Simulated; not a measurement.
# The vacancy V_F in KPF6 (R-3) at charge −1, part 2 of 2

Aim: the structure, spin and electronic states of V_F in KPF6 (R-3) with charge −1. The model is a cell of 64 host atoms with 1 F taken out.

Plane-wave PAW DFT, PBEsol; relaxation and single points of a defect supercell at fixed charge in a uniform background.

So far: Set-up; Relaxation, PBEsol.

## Step 3: Levels and charges at this geometry

Level of this step: plane-wave PAW DFT, PBEsol; single point of a charged defect supercell on the structure relaxed with PBEsol.

Defect states can disperse in a cell of this size, so the energy is taken again at a 2×2×2 shifted mesh, on the relaxed structure. This run also reports how far each state near the gap is spread.

The sampling is now a 2×2×2 shifted mesh.

Input file qm1.point/input.yaml:

```yaml
crystal:
  checkpoint: "../qm1.relax.run"
  host: checkpoint
total_charge: -1
basis:
  ecutwfc: 420
  xc_grid: 2
hamiltonian:
  xc: pbesol
kpoints:
  mp_grid: { grid: [2, 2, 2], shift: [0.5, 0.5, 0.5] }
scf:
  occupations: { method: fermi_dirac, width: 0.01 }
  max_iter: 60
output:
  forces: true
  eigenvalues: true
  charged_corrections:
    epsilon: [1.88, 1.88, 1.92]
    static_epsilon: [7.64, 7.64, 5.17]
    defect_position: [0.624498, 0.462515, 0.61342]
  eigenstates: { localisation: true }
  populations: true
  band_densities: [{ bands: [v1, v1] }, { bands: [c1, c1] }]
  write_density: true
  write_potential: true
  volumetric_format: npy
  elf: true
checkpoint:
  read: "../qm1.relax.run"
  write: "../qm1.point.run"
  compress: false
  write_wavefunctions: false
  write_every: 100000
```

Command:

```console
dft run input.yaml --threads 4 --pin off --max-ram 7536MiB --backend cpu --events-out ev --progress --plain --runs-dir out
```

Numbers of over 12 decimals in the logs are rounded to 6 here.

The log of the run:

```text
[...]
crystal.checkpoint: the structure is that of <dir>, a `relax` run, at its step 14: its result, under pbesol at a charge of -1 e; 63 atoms read, 0 with a starting moment; crystal.structure_sha256 for this input is
[...]
Crystal: 63 atoms, lattice volume = 872.245 Å³
Basis set: ecut = 420 eV, 17013 PW (Γ), exchange–correlation on 144×144×144 points (8 copies of the dense FFT grid, shifted against one another)
Bands: 284, of which v1, the nominal top of the filled ones, is band 221 counted from 1 (220 counted from 0)
Symmetry: 1 space group operations
[...]
k-points: 4 of 8 (time reversal used)
[...]
SCF iter   4: F=-55709.787777 eV  HF=-55709.787777 eV  |F-HF|=8.68e-9  |Δ(HF+E_count)|=   5.52e-8  Δρ=1.50e-6  dr2=2.85e-8  ethr=2.26e-11  ⟨swp⟩=14.8  Hψ=7847  notcnv=0
SCF 1 converged in 4 iterations: F = -55709.787777 eV  dr2 = 2.85e-8
[...]
SCF converged after 4 iterations
Free energy (F): -55709.787777 eV
[...]
Internal energy: -55709.787777 eV  (E = F + TS)
E sigma→0 (E₀):  -55709.787777 eV
Fermi energy:    6.171122 eV
[...]
--- Forces (eV/Å), atoms counted from 1 ---
  atom   1  K     -0.00013343    -0.00070198     0.00060505
  atom   2  P     -0.00948892     0.00492598     0.00328338
  [... 11 atoms left out ...]
  atom  14  F      0.00114375     0.00378539     0.00387652
  [... 8 atoms left out ...]
  atom  23  F     -0.00404051     0.00265453    -0.00351030
  [... 8 atoms left out ...]
  atom  32  F      0.00324167     0.00145925    -0.00094681
  [... 4 atoms left out ...]
  atom  37  F     -0.00048564    -0.00290370     0.00207353
  [... 3 atoms left out ...]
  atom  41  K      0.00002219     0.00003535    -0.00148595
  [... 2 atoms left out ...]
  atom  44  F      0.00013506     0.00237027    -0.00158026
  atom  45  F     -0.00106529    -0.00264632    -0.00339483
  [... 5 atoms left out ...]
  atom  51  F      0.00226721    -0.00195003     0.00023493
  [... 4 atoms left out ...]
  atom  56  K     -0.00033861     0.00116123     0.00279394
  atom  57  P     -0.00119338    -0.00291325    -0.00466118
  [... 6 atoms left out ...]
  max |Σ_I F_I| component: 5.84e-5 eV/Å
[...]
F Makov-Payne    = n/a  (the rows are of the electrons' constant alone; dft place-levels tells what screens the charge)
[...]
--- Band table (eV) ---
[...]
[... further k-points left out ...]
--- Löwdin populations: 63 sites ---
  site symbol       q [e]
     0      K      8.1995
     1      P      2.6028
  [... 11 atoms left out ...]
    13      F      7.5553
  [... 8 atoms left out ...]
    22      F      7.4661
  [... 8 atoms left out ...]
    31      F      7.5576
  [... 4 atoms left out ...]
    36      F      7.5555
  [... 3 atoms left out ...]
    40      K      8.1857
  [... 2 atoms left out ...]
    43      F      7.4615
    44      F      7.4626
  [... 5 atoms left out ...]
    50      F      7.5581
  [... 4 atoms left out ...]
    55      K      8.2053
    56      P      3.6090
  [... 6 atoms left out ...]
  spilling = 0.008444 (of n_electrons = 442.000000)
--- Band densities, each state counted as filled ---
  window                                       electrons  max residual (eV)  cut levels
  bands: [v1, v1]                               2.000000             2.7e-9           0
  bands: [c1, c1]                               2.000000             8.5e-5           0
```

Run time: 81 s. Hardware: 4 threads of Arm Neoverse V1, shared host; peak memory 4.4 GiB; 5.2 min of CPU time.

Under PBEsol at a 2×2×2 shifted mesh the largest force component on this structure is 0.02 eV/Å.

From eigenstates.tsv, first k-point; energies on the run's zero. The participation number counts the atoms that a state is spread over, of 63; bands count from 0.

| spin | band | energy (eV) | occupation | participation | largest share on | share |
| --- | --- | --- | --- | --- | --- | --- |
| both | 215 | 0.806 | 2.00 | 4.5 | F32 | 0.25 |
| both | 216 | 1.001 | 2.00 | 4.5 | F37 | 0.26 |
| both | 217 | 1.207 | 2.00 | 4.2 | F32 | 0.30 |
| both | 218 | 1.217 | 2.00 | 4.2 | F51 | 0.29 |
| both | 219 | 1.452 | 2.00 | 4.6 | F32 | 0.26 |
| both | 220 | 4.283 | 2.00 | 3.9 | P57 | 0.45 |
| both | 221 | 8.208 | 0.00 | 56.3 | P18 | 0.04 |
| both | 222 | 8.694 | 0.00 | 38.1 | P42 | 0.07 |
| both | 223 | 8.799 | 0.00 | 37.8 | P10 | 0.05 |
| both | 224 | 9.058 | 0.00 | 27.8 | P2 | 0.11 |
| both | 225 | 9.287 | 0.00 | 26.5 | P18 | 0.10 |

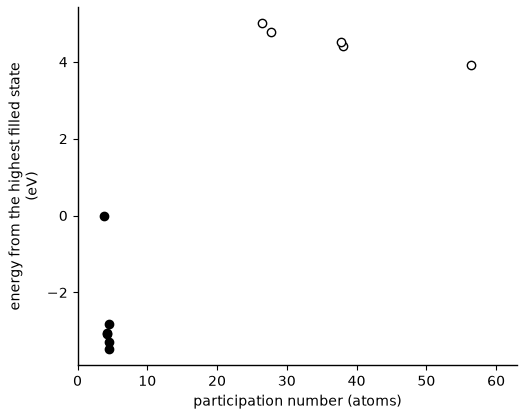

States next to the filling edge at the first k-point: energy against spread. Filled marks are occupied, open marks empty.

Under PBEsol at the first k-point of a 2×2×2 shifted mesh, the highest filled state is spread over 4 of 63 atoms, and the lowest empty one, 3.92 eV above it, is spread over 56 of 63 atoms.

Löwdin populations of the atoms near the centre, and their excess over far atoms of the same element, which can also hold differences between inequivalent host sites (the log counts sites from 0):

| atom | distance from the centre (Å) | electrons | excess |
| --- | --- | --- | --- |
| P57 | 1.50 | 3.609 | 1.005 |
| F51 | 2.40 | 7.558 | 0.100 |
| F32 | 2.42 | 7.558 | 0.100 |
| F37 | 2.57 | 7.556 | 0.097 |
| F14 | 2.59 | 7.555 | 0.097 |
| F45 | 2.72 | 7.463 | 0.005 |
| F44 | 2.76 | 7.462 | 0.003 |
| K56 | 2.80 | 8.205 | 0.021 |

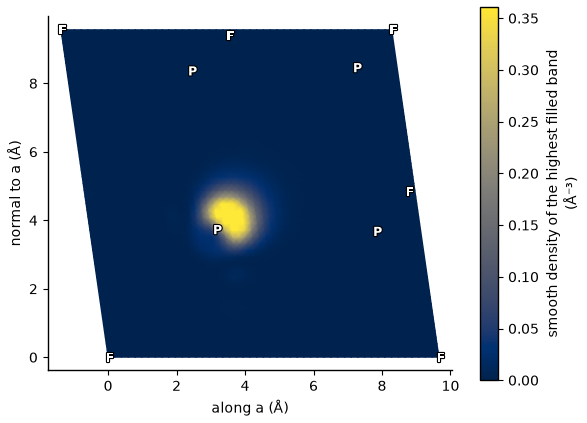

Smooth density of the highest filled band in the ac plane at fractional y = 0.463, through the centre, with atoms of F and P within 0.45 Å of it.

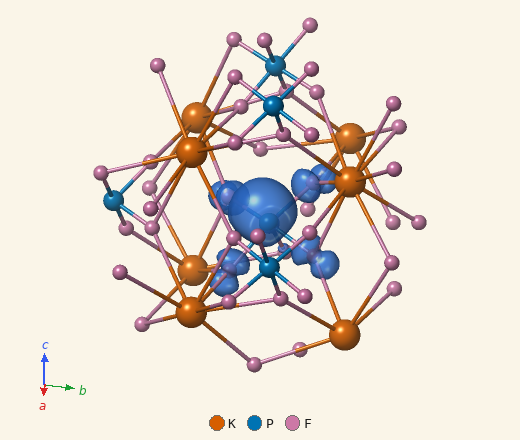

Surface of smooth density of the highest filled band = 0.062 Å⁻³, which holds about 70 % of the integral of its size. Atoms within 5.5 Å of the centre are drawn.

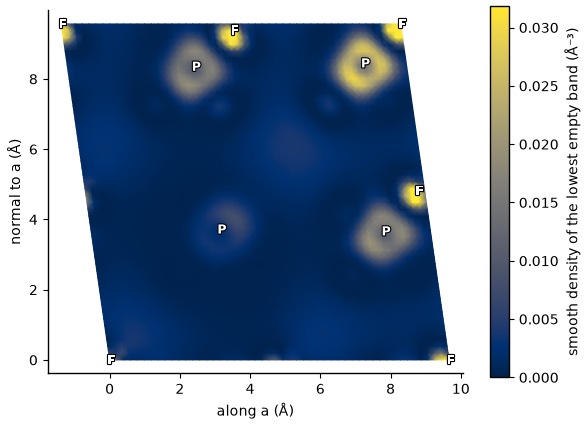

Smooth density of the lowest empty band in the ac plane at fractional y = 0.463, through the centre, with atoms of F and P within 0.45 Å of it.

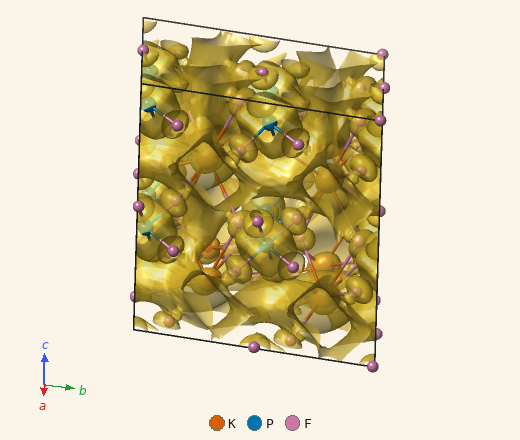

Surface of smooth density of the lowest empty band = 0.0022 Å⁻³, which holds about 70 % of the integral of its size. Bonds to atoms that aren't drawn are left out.

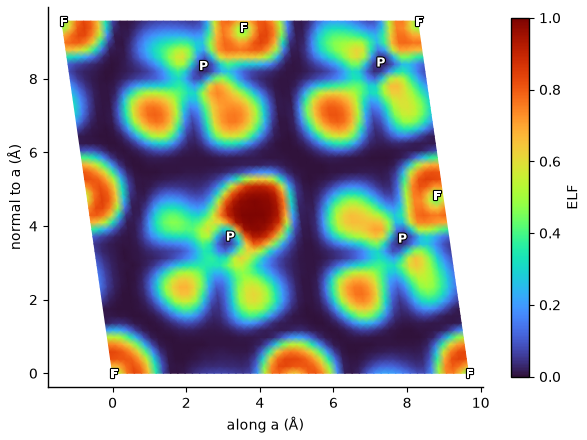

ELF in the ac plane at fractional y = 0.463, through the centre, with atoms of F and P within 0.45 Å of it. It is the smooth field of the valence electrons, not physical close to the nuclei.

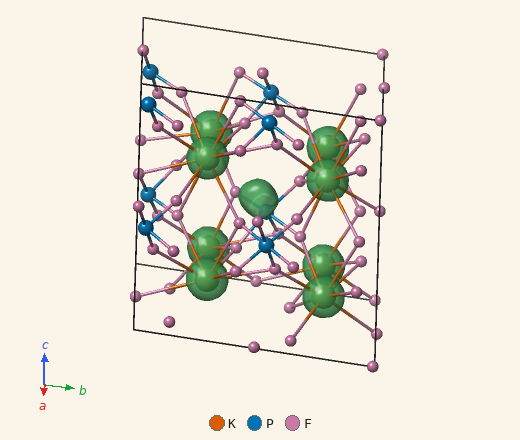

Surface of ELF = 0.85. Bonds to atoms that aren't drawn are left out.

From the caveats of place-levels on the PBEsol run of this state at a 2×2×2 shifted mesh, each cut to its opening words:

- charge −1: its alignment with the host at atomic sites is doubtful: the mean over the far sites moves by -0.1759 eV from their farther parts to their nearer, more than [...]

## Step 4: What came out

```json
{
 "charge": "−1",
 "total moment": "none, the run has no spin polarisation",
 "energy gained in the first finished relaxation of this state as set up": "3.19 eV, from the randomly displaced start",
 "largest displacement from the ideal sites": "0.28 Å",
 "atoms nearest to the centre": "P 1.50, F 2.40, F 2.42, F 2.57, F 2.59, F 2.72, F 2.76 Å",
 "correction by place-levels, image charge and alignment (PBEsol)": "0.42 eV",
 "highest filled state at the first k-point": "spread over 4 of 63 atoms",
 "lowest empty state at the first k-point": "3.92 eV above it, spread over 56 of 63 atoms"
}
```

**Reading.** At charge −1 the cell relaxes by 3.19 eV from its start (a figure that depends in part on that start) in its first finished relaxation; after the last one (PBEsol) atoms stand up to 0.28 Å from the ideal sites; at the first k-point the highest filled state is spread over 4 of 63 atoms and the lowest empty one lies 3.92 eV above it. place-levels (PBEsol) holds charge −1 at 0 μB, and puts (0/−1) at 4.88 eV above the valence top, with a gap of 7.25 eV. The energy fell by 3.192 eV from the randomly displaced start; against the sites as typed, F14 ends farthest off, by 0.28 Å, once the mean shift is taken out. Against a neutral run at the same places, place-levels reads the difference in charge as narrow (0.92 Å where it is widest against the cell, wide from 1.63 Å); the carrier so read can be that of either run. What this leaves open: PBEsol makes the gap too small and tends to spread out bound carriers.

[Logs are printed without paths, hosts, clocks, repeated set-up lines and the standing remarks that a program may print on its own settings, such as how far it seeks lower states.]

[Hosts, paths, dates, database ids (printed as entryN), source tags and the programs' standing remarks are cut or masked in the printed files.]

[A defect's name tells the site on which it was built; relaxed atoms can leave that site.]

[For some hosts the program warned that the k-mesh of the response run may be too coarse for force constants and the static dielectric constant; such warnings are not shown here.]
